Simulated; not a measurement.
# The substitutional impurity I_O in SrO (Fm-3m) at charge +1, part 2 of 2

Wanted: the geometry of I_O at charge +1 in SrO (Fm-3m), and the states that it brings. We take a cell of 54 host atoms with 1 O taken out and 1 I put in.

Plane-wave PAW DFT, r2SCAN; relaxation and single points of a defect supercell at fixed charge in a uniform background.

So far: Set-up; Relaxation, r2SCAN.

### 3. Levels and charges at this geometry

Level of this step: plane-wave PAW DFT, r2SCAN; single point of a charged defect supercell on the structure relaxed with r2SCAN; PAW set soft_1.

The relaxed structure is kept and the sampling changed to a 2×2×2 shifted mesh. This run also reports how far each state near the gap is spread.

The sampling is now a 2×2×2 shifted mesh.

qp1.point/input.yaml reads:

```yaml
crystal:
  checkpoint: "../qp1.relax.run"
  host: checkpoint
total_charge: 1
basis:
  ecutwfc: 500
  xc_grid: 2
hamiltonian:
  xc: r2scan
  pseudopotentials: { kind: paw, paw: { folder: soft_1 } }
kpoints:
  mp_grid: { grid: [2, 2, 2], shift: [0.5, 0.5, 0.5] }
scf:
  occupations: { method: fermi_dirac, width: 0.01 }
  max_iter: 100
output:
  forces: true
  eigenvalues: true
  charged_corrections:
    epsilon: 3.86
    static_epsilon: 21.43
    defect_position: [0.666667, 0.666667, 0.333333]
  eigenstates: { localisation: true }
  populations: true
  band_densities: [{ bands: [v1, v1] }, { bands: [c1, c1] }]
  write_density: true
  write_potential: true
  volumetric_format: npy
  elf: true
checkpoint:
  read: "../qp1.relax.run"
  write: "../qp1.point.run"
  compress: false
  write_wavefunctions: false
  write_every: 100000
```

On the command line:

```
> dft run input.yaml --threads 4 --pin off --max-ram 15073MiB --backend cpu --events-out ev --progress --plain --runs-dir out
```

Numbers of over 12 decimals in the logs are rounded to 6 here.

Log:

```text
[...]
crystal.checkpoint: the structure is that of <dir>, a `relax` run, at its step 6: its result, under r2scan at a charge of 1 e; 54 atoms read, 0 with a starting moment; crystal.structure_sha256 for this input is
[...]
Crystal: 54 atoms, lattice volume = 927.516 Å³
Basis set: ecut = 500 eV, 23505 PW (Γ), exchange–correlation on 160×160×160 points (8 copies of the dense FFT grid, shifted against one another)
Bands: 275, of which v1, the nominal top of the filled ones, is band 221 counted from 1 (220 counted from 0)
Symmetry: 1 space group operations
[...]
k-points: 4 of 8 (time reversal used)
[...]
SCF iter   1: F=—  HF=-118397.174929 eV  |F-HF|=—  |Δ(HF+E_count)|=         —  Δρ=6.08e-4  dr2=3.66e-3  dr2_τ=1.90e-4  ethr=4.27e-7  ⟨swp⟩=12.5  Hψ=11661  notcnv=0
eigensolver tolerance schedule calibrated: the retry pair's looser diagonalisation under-reported the residual by θ = 0.48 (0.13/decade); [...]
[...]
SCF iter   2: F=—  HF=-118397.174185 eV  |F-HF|=—  |Δ(HF+E_count)|=   7.44e-4  Δρ=3.01e-4  dr2=4.02e-4  dr2_τ=1.46e-4  ethr=4.27e-7  ⟨swp⟩=2.0  Hψ=2053  notcnv=0
[...]
SCF iter   6: F=-118397.175895 eV  HF=-118397.175895 eV  |F-HF|=1.44e-8  |Δ(HF+E_count)|=   1.16e-7  Δρ=2.75e-6  dr2=5.06e-8  dr2_τ=9.59e-9  ethr=1.44e-11  ⟨swp⟩=14.5  Hψ=10335  notcnv=0
SCF 1 converged in 6 iterations: F = -118397.175895 eV  dr2 = 5.06e-8
[...]
SCF converged after 6 iterations
Free energy (F): -118397.175895 eV
[...]
Internal energy: -118397.175895 eV  (E = F + TS)
E sigma→0 (E₀):  -118397.175895 eV
Fermi energy:    9.837175 eV
[...]
--- Forces (eV/Å), atoms counted from 1 ---
  atom   1  Sr    -0.01560910    -0.01659751     0.00040221
  atom   2  O     -0.00486205    -0.00398863    -0.00369475
  [... 24 atoms left out ...]
  atom  27  Sr    -0.00552688    -0.00340875     0.00673089
  [... 3 atoms left out ...]
  atom  31  Sr    -0.00470920     0.00724776    -0.00236227
  [... 1 atom left out ...]
  atom  33  Sr    -0.00819742     0.00437995     0.00552341
  [... 2 atoms left out ...]
  atom  36  O      0.00418550     0.00062437    -0.00428067
  [... 6 atoms left out ...]
  atom  43  Sr     0.00834502    -0.00542287    -0.00458761
  [... 1 atom left out ...]
  atom  45  Sr     0.00490189    -0.00721189     0.00376061
  [... 2 atoms left out ...]
  atom  48  O     -0.00004536     0.00443640    -0.00462851
  atom  49  Sr     0.00492454     0.00311927    -0.00850849
  [... 2 atoms left out ...]
  atom  52  I     -0.00010257     0.00055563    -0.00218178
  [... 1 atom left out ...]
  atom  54  O      0.00525269     0.00610869     0.00064869
  max |Σ_I F_I| component: 6.79e-3 eV/Å
--- Charged-cell corrections in eV (Makov–Payne, q = +1.000 e, ε = 3.860 of the electrons, 21.430 with the ions) ---
[...]
E_corr1          = +0.552417  (monopole, q²α_M/2εL)
  F Makov-Payne    = n/a  (the rows are of the electrons' constant alone; dft place-levels tells what screens the charge)
[...]
--- Band table (eV) ---
[...]
[... further k-points left out ...]
--- Löwdin populations: 54 sites ---
  site symbol       q [e]
     0     Sr      8.3281
     1      O      7.3838
  [... 24 atoms left out ...]
    26     Sr      8.3293
  [... 3 atoms left out ...]
    30     Sr      8.3293
  [... 1 atom left out ...]
    32     Sr      8.3293
  [... 2 atoms left out ...]
    35      O      7.3700
  [... 6 atoms left out ...]
    42     Sr      8.3293
  [... 1 atom left out ...]
    44     Sr      8.3293
  [... 2 atoms left out ...]
    47      O      7.3699
    48     Sr      8.3293
  [... 2 atoms left out ...]
    51      I     17.5644
  [... 1 atom left out ...]
    53      O      7.3697
  spilling = 0.017727 (of n_electrons = 442.000000)
--- Band densities, each state counted as filled ---
  window                                       electrons  max residual (eV)  cut levels
  bands: [v1, v1]                               2.000000             2.7e-9           1
  bands: [c1, c1]                               2.000000             3.0e-4           1
```

Run time: 49 s. Hardware: 4 threads of Intel Xeon 6975P-C (Granite Rapids), shared host; peak memory 5.8 GiB.

In the SCF lines HF is the Harris–Foulkes energy and dr2 the Hartree energy of the density residual, in eV; the loop may stop once dr2 is under the threshold and the program's other checks hold. Hψ counts applications of the Hamiltonian.

Under r2SCAN at a 2×2×2 shifted mesh the largest force component on this structure is 0.02 eV/Å.

States next to the filling edge at the first k-point, on the run's own zero (eigenstates.tsv). The participation number counts the atoms that a state is spread over, of 54; bands count from 0.

```csv
spin,band,energy (eV),occupation,participation,largest share on,share
both,215,7.752,2.00,20.1,O26,0.07
both,216,7.763,2.00,19.3,O44,0.08
both,217,7.769,2.00,19.6,O44,0.09
both,218,7.769,2.00,19.5,O26,0.08
both,219,7.849,2.00,21.0,O42,0.07
both,220,7.849,2.00,20.9,O28,0.07
both,221,12.025,0.00,48.3,Sr33,0.03
both,222,12.026,0.00,48.3,Sr31,0.03
both,223,12.140,0.00,44.3,I52,0.06
both,224,12.470,0.00,45.9,I52,0.04
both,225,12.470,0.00,45.9,I52,0.04
```

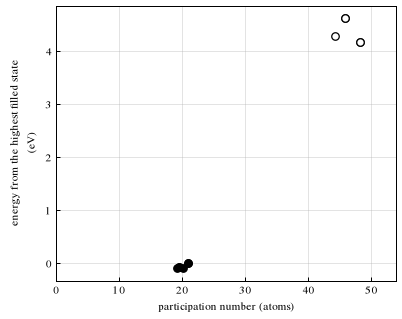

States next to the filling edge at the first k-point: energy against spread. Filled marks are occupied, open marks empty.

Under r2SCAN at the first k-point of a 2×2×2 shifted mesh, the highest filled state is spread over 21 of 54 atoms, and the lowest empty one, 4.18 eV above it, is spread over 48 of 54 atoms.

Löwdin populations of the atoms near the centre, and their excess over far atoms of the same element, which can also hold differences between inequivalent host sites (the log counts sites from 0):

```csv
atom,distance from the centre (Å),electrons,excess
I52,0.01,17.564,-
Sr45,2.90,8.329,0.002
Sr33,2.90,8.329,0.002
Sr27,2.90,8.329,0.002
Sr49,2.91,8.329,0.002
Sr43,2.91,8.329,0.002
Sr31,2.91,8.329,0.002
O54,3.66,7.370,-0.007
```

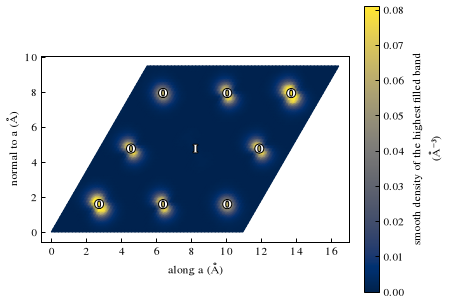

Smooth density of the highest filled band in the ac plane at fractional y = 0.667, through the centre, with atoms of O and I within 0.45 Å of it.

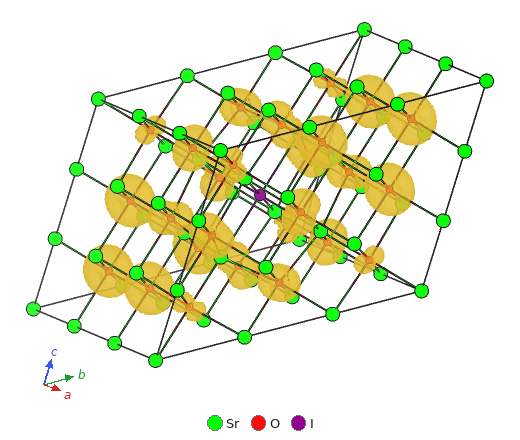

Surface of smooth density of the highest filled band = 0.0069 Å⁻³, which holds about 70 % of the integral of its size. Bonds to atoms that aren't drawn are left out.

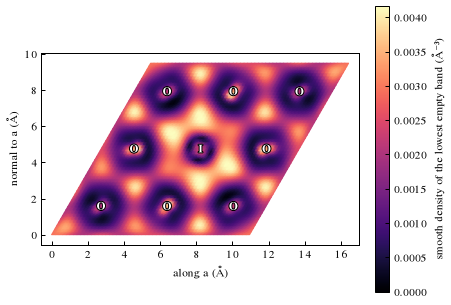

Smooth density of the lowest empty band in the ac plane at fractional y = 0.667, through the centre, with atoms of O and I within 0.45 Å of it.

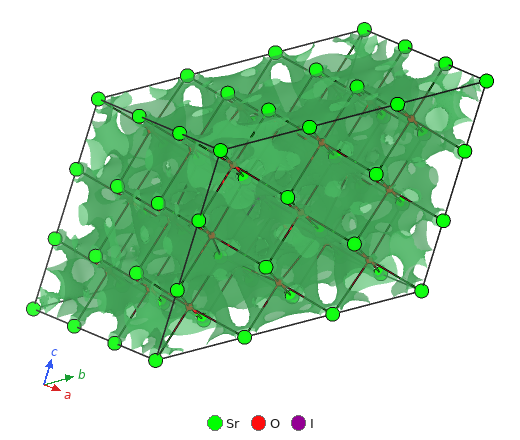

Surface of smooth density of the lowest empty band = 0.0022 Å⁻³, which holds about 70 % of the integral of its size. Bonds to atoms that aren't drawn are left out.

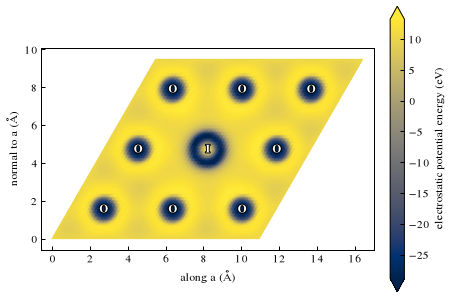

Electrostatic potential energy in the ac plane at fractional y = 0.667, through the centre, with atoms of O and I within 0.45 Å of it. With pseudopotentials it is smooth inside the atoms' cores, unlike the true potential.

From the caveats of place-levels on the r2SCAN run of this state at a 2×2×2 shifted mesh, each cut to its opening words:

- charge +1: how wide its charge is, is not read beside other atoms or cores, and a band state would take no correction
- charge +1: its alignment with the host at atomic sites is doubtful: the cell is too small to show whether the defect's potential has decayed: take a larger one

### 4. Outcome

```json
{
 "charge": "+1",
 "total moment": "none, the run has no spin polarisation",
 "energy gained in the first finished relaxation of this state as set up": "6.56 eV, from the randomly displaced start",
 "largest displacement from the ideal sites": "0.33 Å",
 "neighbours of I52": "Sr 2.91, Sr 2.91, Sr 2.91, Sr 2.91, Sr 2.91, Sr 2.91 Å",
 "move of I52 off its site": "0.00 Å",
 "highest filled state at the first k-point": "spread over 21 of 54 atoms",
 "lowest empty state at the first k-point": "4.18 eV above it, spread over 48 of 54 atoms"
}
```

At charge +1 the cell relaxes by 6.56 eV from its start (a figure that depends in part on that start) in its first finished relaxation; after the last one (r2SCAN) atoms stand up to 0.33 Å from the ideal sites; at the first k-point the highest filled state is spread over 21 of 54 atoms and the lowest empty one lies 4.18 eV above it. place-levels (r2SCAN) holds charge +1 at 0 μB, and puts (+1/0) at 3.82 eV above the valence top, with a gap of 3.80 eV. The energy fell by 6.555 eV from the randomly displaced start; against the sites as typed, Sr49 ends farthest off, by 0.33 Å, once the mean shift is taken out. Against a neutral run at the same places, place-levels reads the difference in charge as wide (3.74 Å where it is widest against the cell, wide from 1.55 Å); the carrier so read can be that of either run. What this leaves open: r2SCAN makes the gap too small and tends to spread out bound carriers; spin–orbit coupling, which can matter with heavy atoms, is left out.

[Logs are printed without paths, hosts, clocks, repeated set-up lines and the standing remarks that a program may print on its own settings, such as how far it seeks lower states.]

[Hosts, paths, dates, database ids (printed as entryN), source tags and the programs' standing remarks are cut or masked in the printed files.]

[A defect's name tells the site on which it was built; relaxed atoms can leave that site.]

[For some hosts the program warned that the k-mesh of the response run may be too coarse for force constants and the static dielectric constant; such warnings are not shown here.]
